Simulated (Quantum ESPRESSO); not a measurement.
# Bands by layer and vacuum level of monolayer T-PtS2, strain -3 %, part 2 of 3

How far below the vacuum do the levels of monolayer T-PtS2, strain -3 % lie, and where along the normal do they sit? Spin–orbit coupling is left out of the bands unless a step names it.

Quantum ESPRESSO 7.5; DFT, PBEsol, plane waves, ultrasoft GBRV pseudopotentials, scalar-relativistic.

So far, gap on the k-mesh (eV): step 2 (relaxation) 2.06.

### Step 3. Self-consistent run

The self-consistent run comes first.

The input, scf.in:

```
&control
  calculation = 'scf'
  prefix = 'pes'
  outdir = './tmp'
  pseudo_dir = './pp'
  tprnfor = .true.
/
&system
  ibrav = 0
  nat = 3
  ntyp = 2
  ecutwfc = 40.0
  ecutrho = 200.0
  occupations = 'smearing'
  nbnd = 22
  smearing = 'fd'
  degauss = 0.00147
/
&electrons
  conv_thr = 1.8e-08
  mixing_beta = 0.3
  electron_maxstep = 120
  mixing_mode = 'local-TF'
/
ATOMIC_SPECIES
S 32.0600 s_pbesol_v1.4.uspp.F.UPF
Pt 195.0840 pt_pbesol_v1.4.uspp.F.UPF
CELL_PARAMETERS angstrom
 3.436903840 0.000000000 0.000000000
 -1.718451920 2.976444650 0.000000000
 0.000000000 0.000000000 17.287615990
ATOMIC_POSITIONS crystal
S 0.333333330 0.666666670 0.573531560
Pt 0.000000000 0.000000000 0.500000000
S 0.666666670 0.333333330 0.426468440
K_POINTS automatic
12 12 1 0 0 0
```

The run is started by

```console
$ OMP_NUM_THREADS=1 mpirun -n 4 pw.x -nk 4 -in scf.in > scf.out
```

The program printed:

```text
[banner, memory and clock lines left out]
Program PWSCF v.7.5 starts

          URL

     Message from routine setup:
     using ibrav=0 with symmetry is DISCOURAGED, use correct ibrav instead

     G-vector sticks info

     bravais-lattice index     =            0
     lattice parameter (alat)  =       6.4948  a.u.
     unit-cell volume          =    1193.4299 (a.u.)^3
     number of atoms/cell      =            3
     number of atomic types    =            2
     number of electrons       =        28.00
     number of Kohn-Sham states=           22
     kinetic-energy cutoff     =      40.0000  Ry
     charge density cutoff     =     200.0000  Ry
     scf convergence threshold =      1.8E-08
     mixing beta               =       0.3000
     number of iterations used =            8  local-TF  mixing
     Exchange-correlation= SLA  PW   PSX  PSC
                           (   1   4  10   8   0   0   0)

     celldm(1)=   6.494807  celldm(2)=   0.000000  celldm(3)=   0.000000
     celldm(4)=   0.000000  celldm(5)=   0.000000  celldm(6)=   0.000000

     crystal axes: (cart. coord. in units of alat)
               a(1) = (   1.000000   0.000000   0.000000 )
               a(2) = (  -0.500000   0.866025   0.000000 )
               a(3) = (   0.000000   0.000000   5.029997 )

     reciprocal axes: (cart. coord. in units 2 pi/alat)
               b(1) = (  1.000000  0.577351 -0.000000 )
               b(2) = (  0.000000  1.154701  0.000000 )
               b(3) = (  0.000000 -0.000000  0.198807 )

     PseudoPot. # 1 for S  read from file:
     ./pp/s_pbesol_v1.4.uspp.F.UPF
     Pseudo is Ultrasoft + core correction, Zval =  6.0
     Generated by new atomic code, or converted to UPF format
     Using radial grid of  907 points,  6 beta functions with:
                l(1) =   0
                l(2) =   0
                l(3) =   1
                l(4) =   1
                l(5) =   2
                l(6) =   2
     Q(r) pseudized with  8 coefficients,  rinner =    1.300   1.300   1.300
                                                       1.300   1.300

     PseudoPot. # 2 for Pt read from file:
     ./pp/pt_pbesol_v1.4.uspp.F.UPF
     Pseudo is Ultrasoft + core correction, Zval = 16.0
     Generated by new atomic code, or converted to UPF format
     Using radial grid of  985 points,  6 beta functions with:
                l(1) =   0
                l(2) =   0
                l(3) =   1
                l(4) =   1
                l(5) =   2
                l(6) =   2
     Q(r) pseudized with  8 coefficients,  rinner =    1.300   1.300   1.300
                                                       1.300   1.300

     atomic species   valence    mass     pseudopotential
     S                 6.00    32.06000     S ( 1.00)
     Pt               16.00   195.08400     Pt( 1.00)

     12 Sym. Ops., with inversion, found

   Cartesian axes

     site n.     atom                  positions (alat units)
         1        S      tau(   1) = (  -0.0000000   0.5773500   2.8848620  )
         2        Pt     tau(   2) = (   0.0000000   0.0000000   2.5149985  )
         3        S      tau(   3) = (   0.5000000   0.2886750   2.1451350  )

     number of k points=    19  Fermi-Dirac smearing, width (Ry)=  0.0015
                       cart. coord. in units 2pi/alat
        k(    1) = (   0.0000000   0.0000000   0.0000000), wk =   0.0138889
        k(    2) = (   0.0000000   0.0962251   0.0000000), wk =   0.0833333
        k(    3) = (   0.0000000   0.1924502   0.0000000), wk =   0.0833333
        k(    4) = (   0.0000000   0.2886753   0.0000000), wk =   0.0833333
        k(    5) = (   0.0000000   0.3849004   0.0000000), wk =   0.0833333
        k(    6) = (   0.0000000   0.4811254   0.0000000), wk =   0.0833333
        k(    7) = (   0.0000000  -0.5773505   0.0000000), wk =   0.0416667
        k(    8) = (   0.0833333   0.1443376   0.0000000), wk =   0.0833333
        k(    9) = (   0.0833333   0.2405627   0.0000000), wk =   0.1666667
        k(   10) = (   0.0833333   0.3367878   0.0000000), wk =   0.1666667
        k(   11) = (   0.0833333   0.4330129   0.0000000), wk =   0.1666667
        k(   12) = (   0.0833333   0.5292380   0.0000000), wk =   0.1666667
        k(   13) = (   0.1666667   0.2886753   0.0000000), wk =   0.0833333
        k(   14) = (   0.1666667   0.3849004   0.0000000), wk =   0.1666667
        k(   15) = (   0.1666667   0.4811254   0.0000000), wk =   0.1666667
        k(   16) = (   0.1666667   0.5773505   0.0000000), wk =   0.0833333
        k(   17) = (   0.2500000   0.4330129   0.0000000), wk =   0.0833333
        k(   18) = (   0.2500000   0.5292380   0.0000000), wk =   0.1666667
        k(   19) = (   0.3333333   0.5773505   0.0000000), wk =   0.0277778

     Dense  grid:    57141 G-vectors     FFT dimensions: (  30,  30, 150)

     Smooth grid:    40697 G-vectors     FFT dimensions: (  27,  27, 135)

     Initial potential from superposition of free atoms

     starting charge      27.4999, renormalised to      28.0000

     negative rho (up, down):  1.815E-01 0.000E+00
     Starting wfcs are   20 randomized atomic wfcs +    2 random wfcs

     per-process dynamical memory:    48.6 Mb

     Self-consistent Calculation

     iteration #  1     ecut=    40.00 Ry     beta= 0.30
     Davidson diagonalization with overlap
     ethr =  1.00E-02,  avg # of iterations =  8.7

     negative rho (up, down):  1.741E-01 0.000E+00

     total energy              =    -258.76610289 Ry
     estimated scf accuracy    <       2.19179751 Ry

     iteration #  2     ecut=    40.00 Ry     beta= 0.30
     Davidson diagonalization with overlap
     ethr =  7.83E-03,  avg # of iterations =  1.0

     negative rho (up, down):  1.703E-01 0.000E+00

     total energy              =    -258.48725629 Ry
     estimated scf accuracy    <       0.84877674 Ry

     iteration #  3     ecut=    40.00 Ry     beta= 0.30
     Davidson diagonalization with overlap
     ethr =  3.03E-03,  avg # of iterations =  2.2

     negative rho (up, down):  1.770E-01 0.000E+00

     total energy              =    -258.65345684 Ry
     estimated scf accuracy    <       0.01852354 Ry

     iteration #  4     ecut=    40.00 Ry     beta= 0.30
     Davidson diagonalization with overlap
     ethr =  6.62E-05,  avg # of iterations =  7.3

     negative rho (up, down):  1.855E-01 0.000E+00

     total energy              =    -258.65789938 Ry
     estimated scf accuracy    <       0.00722798 Ry

     iteration #  5     ecut=    40.00 Ry     beta= 0.30
     Davidson diagonalization with overlap
     ethr =  2.58E-05,  avg # of iterations =  2.1

[...]
ethr =  2.53E-06,  avg # of iterations =  8.4

     negative rho (up, down):  1.786E-01 0.000E+00

     total energy              =    -258.65774818 Ry
     estimated scf accuracy    <       0.00020934 Ry

     iteration #  8     ecut=    40.00 Ry     beta= 0.30
     Davidson diagonalization with overlap
     ethr =  7.48E-07,  avg # of iterations =  5.3

     negative rho (up, down):  1.741E-01 0.000E+00

     total energy              =    -258.65752971 Ry
     estimated scf accuracy    <       0.00037476 Ry

     iteration #  9     ecut=    40.00 Ry     beta= 0.30
     Davidson diagonalization with overlap
     ethr =  7.48E-07,  avg # of iterations =  9.4

     negative rho (up, down):  1.724E-01 0.000E+00

     total energy              =    -258.65756622 Ry
     estimated scf accuracy    <       0.00001853 Ry

     iteration # 10     ecut=    40.00 Ry     beta= 0.30
     Davidson diagonalization with overlap
     ethr =  6.62E-08,  avg # of iterations =  6.7

     negative rho (up, down):  1.715E-01 0.000E+00

     total energy              =    -258.65753349 Ry
     estimated scf accuracy    <       0.00010917 Ry

     iteration # 11     ecut=    40.00 Ry     beta= 0.30
     Davidson diagonalization with overlap
     ethr =  6.62E-08,  avg # of iterations =  5.4

     negative rho (up, down):  1.715E-01 0.000E+00

     total energy              =    -258.65754806 Ry
     estimated scf accuracy    <       0.00000201 Ry

     iteration # 12     ecut=    40.00 Ry     beta= 0.30
     Davidson diagonalization with overlap
     ethr =  7.17E-09,  avg # of iterations =  1.1

     negative rho (up, down):  1.715E-01 0.000E+00

     total energy              =    -258.65754761 Ry
     estimated scf accuracy    <       0.00000242 Ry

     iteration # 13     ecut=    40.00 Ry     beta= 0.30
     Davidson diagonalization with overlap
     ethr =  7.17E-09,  avg # of iterations =  2.0

     negative rho (up, down):  1.715E-01 0.000E+00

     total energy              =    -258.65754797 Ry
     estimated scf accuracy    <       0.00000003 Ry

     iteration # 14     ecut=    40.00 Ry     beta= 0.30
     Davidson diagonalization with overlap
     ethr =  1.02E-10,  avg # of iterations =  4.1

     negative rho (up, down):  1.715E-01 0.000E+00

     total energy              =    -258.65754801 Ry
     estimated scf accuracy    <       0.00000002 Ry

     iteration # 15     ecut=    40.00 Ry     beta= 0.30
     Davidson diagonalization with overlap
     ethr =  7.60E-11,  avg # of iterations =  1.4

     negative rho (up, down):  1.715E-01 0.000E+00

     End of self-consistent calculation

          k = 0.0000 0.0000 0.0000 (  5165 PWs)   bands (ev):

   -54.2384 -54.2384 -54.2298 -15.7296 -13.4143  -7.0863  -7.0863  -7.0456
    -4.4088  -4.4088  -2.2969  -2.2270  -1.4199  -1.4199   2.1140   2.1140
     4.1162   4.4216   4.9759   4.9985   6.6089   6.8435

          k = 0.0000 0.0962 0.0000 (  5149 PWs)   bands (ev):

   -54.2406 -54.2390 -54.2295 -15.6305 -13.4285  -7.1021  -7.0294  -6.9516
    -4.5516  -4.4808  -2.6177  -2.0776  -1.3692  -1.3382   1.6315   1.9825
     4.2880   4.6307   5.1863   5.3501   6.7633   6.9412

          k = 0.0000 0.1925 0.0000 (  5125 PWs)   bands (ev):

   -54.2466 -54.2405 -54.2287 -15.3449 -13.4679  -7.1160  -6.8819  -6.6791
    -5.0260  -4.6178  -3.1445  -1.7858  -1.3338  -1.3082   0.8224   1.7389
     4.7092   5.0278   5.6676   5.8168   6.7127   7.2478

          k = 0.0000 0.2887 0.0000 (  5105 PWs)   bands (ev):

   -54.2549 -54.2426 -54.2276 -14.9137 -13.5196  -7.0936  -6.7158  -6.2993
    -5.7380  -4.6539  -3.4738  -1.8897  -1.5267  -1.4825   0.5807   1.6284
     5.0386   5.3658   5.7016   6.3010   7.0669   7.3958

          k = 0.0000 0.3849 0.0000 (  5097 PWs)   bands (ev):

   -54.2630 -54.2447 -54.2265 -14.4275 -13.5513  -7.2968  -6.6193  -6.3456
    -5.6759  -4.4479  -3.5840  -2.6424  -2.0014  -1.7796   1.0552   1.6940
     4.4412   6.0551   6.2634   6.4433   7.1555   7.9236

          k = 0.0000 0.4811 0.0000 (  5086 PWs)   bands (ev):

   -54.2690 -54.2462 -54.2257 -14.0696 -13.4987  -7.8704  -6.6015  -6.0978
    -5.3852  -3.9896  -3.4508  -3.3284  -2.6395  -2.3151   1.6123   1.8050
     4.1811   5.5183   6.9334   7.1230   8.0083   8.2498

          k = 0.0000-0.5774 0.0000 (  5054 PWs)   bands (ev):

   -54.2712 -54.2467 -54.2254 -13.9711 -13.4213  -8.1402  -6.6052  -5.7760
    -5.4701  -3.5693  -3.4885  -3.1996  -2.9757  -2.9580   1.8406   1.8534
     4.1899   5.2249   6.9833   7.8970   8.3859   8.5852

          k = 0.0833 0.1443 0.0000 (  5131 PWs)   bands (ev):

   -54.2446 -54.2402 -54.2290 -15.4379 -13.4554  -7.1073  -6.9380  -6.7680
    -4.7552  -4.6947  -3.0154  -1.8519  -1.3306  -1.3008   1.1243   1.6601
     4.5813   4.9084   5.5240   5.9497   6.7602   7.1025

          k = 0.0833 0.2406 0.0000 (  5125 PWs)   bands (ev):

[...]
5.0777   5.3415   6.0059   6.0807   6.9694   7.3552

          k = 0.0833 0.3368 0.0000 (  5110 PWs)   bands (ev):

[...]
5.0639   5.8046   6.0802   6.7251   7.0739   7.7273

          k = 0.0833 0.4330 0.0000 (  5082 PWs)   bands (ev):

[...]
4.5596   6.1364   6.6756   6.8509   7.6267   8.1732

          k = 0.0833 0.5292 0.0000 (  5066 PWs)   bands (ev):

[...]
4.4235   5.6938   7.1584   7.6654   8.2630   8.3579

          k = 0.1667 0.2887 0.0000 (  5105 PWs)   bands (ev):

[...]
5.6201   5.7765   6.0482   6.6827   7.3361   7.7479

          k = 0.1667 0.3849 0.0000 (  5092 PWs)   bands (ev):

[...]
5.4033   6.2620   6.5061   7.3556   7.5623   7.9412

          k = 0.1667 0.4811 0.0000 (  5087 PWs)   bands (ev):

[...]
5.0526   6.4844   7.1478   7.5802   8.1421   8.5985

          k = 0.1667 0.5774 0.0000 (  5086 PWs)   bands (ev):

   -54.2685 -54.2518 -54.2251 -13.8089 -13.4692  -7.8022  -6.7851  -5.8282
    -5.1889  -4.8161  -3.7328  -3.5755  -2.4610  -2.0414   1.0090   1.5702
     4.9827   6.3871   7.5937   7.8620   8.1882   8.7629

          k = 0.2500 0.4330 0.0000 (  5079 PWs)   bands (ev):

   -54.2651 -54.2529 -54.2254 -13.8399 -13.6053  -7.3021  -6.8262  -6.0624
    -5.3419  -5.2955  -3.3942  -3.3304  -2.5800  -1.5196   0.5296   1.5436
     5.5752   6.3714   7.3591   7.9915   8.2486   8.3098

          k = 0.2500 0.5292 0.0000 (  5088 PWs)   bands (ev):

   -54.2655 -54.2563 -54.2250 -13.6675 -13.5444  -7.3974  -6.8543  -6.2796
    -5.1048  -5.0592  -3.7763  -3.6760  -2.2941  -1.7862   0.6946   1.3259
     5.4721   6.9357   7.5503   8.3090   8.6763   8.7518

          k = 0.3333 0.5774 0.0000 (  5094 PWs)   bands (ev):

   -54.2616 -54.2615 -54.2249 -13.5643 -13.5643  -6.9623  -6.8812  -6.8812
    -4.9753  -4.9753  -3.8965  -3.8588  -1.9707  -1.9707   0.9127   0.9127
     5.5695   7.5857   7.5857   8.2401   8.5846   9.1742

     the Fermi energy is    -0.6016 ev

!    total energy              =    -258.65754802 Ry
     estimated scf accuracy    <          2.5E-09 Ry
     smearing contrib. (-TS)   =      -0.00000000 Ry
     internal energy E=F+TS    =    -258.65754802 Ry

     The total energy is F=E-TS. E is the sum of the following terms:
     one-electron contribution =   -1003.22012641 Ry
     hartree contribution      =     505.07652150 Ry
     xc contribution           =     -73.40068066 Ry
     ewald contribution        =     312.88673755 Ry

     convergence has been achieved in  15 iterations

     negative rho (up, down):  1.715E-01 0.000E+00

     Forces acting on atoms (cartesian axes, Ry/au):

     atom    1 type  1   force =    -0.00000000    0.00000000    0.00218352
     atom    2 type  2   force =    -0.00000000    0.00000000    0.00000000
     atom    3 type  1   force =    -0.00000000   -0.00000000   -0.00218352

     Total force =     0.003088     Total SCF correction =     0.000060

     XML data file, charge density, pseudopotentials, collected wavefunctions

                                        0.00s GPU  (     363 calls)
```

Elapsed: 29 s, on 4 MPI ranks of Arm Neoverse V1, shared host.

This step gave:

| Quantity | Value |
| --- | --- |
| free energy | -3519.2152 eV |
| Fermi energy | -0.6016 eV |
| gap on the k-mesh | 1.830 eV |

### Step 4. Planar potential and vacuum level

pp.x writes the bare plus Hartree potential and average.x takes its planar mean, whose flat part in the vacuum is the vacuum level.

The input, pp.in:

```
&inputpp
  prefix = 'pes'
  outdir = './tmp'
  filplot = 'v.dat'
  plot_num = 11
/
```

The input, average.in:

```
1
v.dat
1.0
400
3
3.779
```

The run is started by

```console
$ OMP_NUM_THREADS=1 pp.x -in pp.in > pp.out
$ OMP_NUM_THREADS=1 average.x < average.in > average.out
```

The program printed:

```text
[banner, memory and clock lines left out]
Program POST-PROC v.7.5 starts

          URL

     ./tmp/pes.save/

     IMPORTANT: XC functional enforced from input :
     Exchange-correlation= PBESOL
                           (   1   4  10   8   0   0   0)
     Any further DFT definition will be discarded
     Please, verify this is what you really want

     G-vector sticks info

     negative rho (up, down):  1.715E-01 0.000E+00

     Calling punch_plot, plot_num =  11
     Writing data to file  v.dat
     Message from routine chdens:
     namelist plot not found or invalid, exiting
```

The job ended after 1.9 s (1 MPI rank).

This step gave:

```
ionisation potential, upper face                                    : 6.314 eV
upper vacuum level less the lowest empty level (Kohn–Sham affinity) : 4.484 eV
ionisation potential, lower face                                    : 6.314 eV
```

From the valence-band maximum. Planar mean, electrostatic potential against z:

```
z (Å)  planar mean, electrostatic potential (eV)
    0                                       6.31
    1                                       6.31
    2                                       6.31
    3                                       6.31
    4                                       6.31
    5                                       6.28
    6                                       5.69
    7                                      -5.62
    8                                      -8.82
    9                                      -13.0
   10                                      -10.6
   11                                       4.78
   12                                       6.24
   13                                       6.31
   14                                       6.31
   15                                       6.31
   16                                       6.31
   17                                       6.31
```

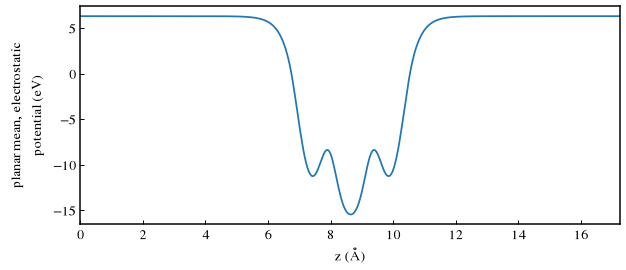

Planar mean, electrostatic potential, plotted against z.

[end of part 2 of 3]

[Logs are printed without paths, hosts, clocks, repeated set-up lines and the standing remarks that a program may print on its own settings, such as how far it seeks lower states.]

[Hosts, paths, dates, database ids (printed as entryN), source tags and the programs' standing remarks are cut or masked in the printed files.]

[Maps of the electrostatic potential energy from the unnamed code leave out the sawtooth potential of an applied field or a dipole correction, so their vacuum need not be flat; work functions include it.]
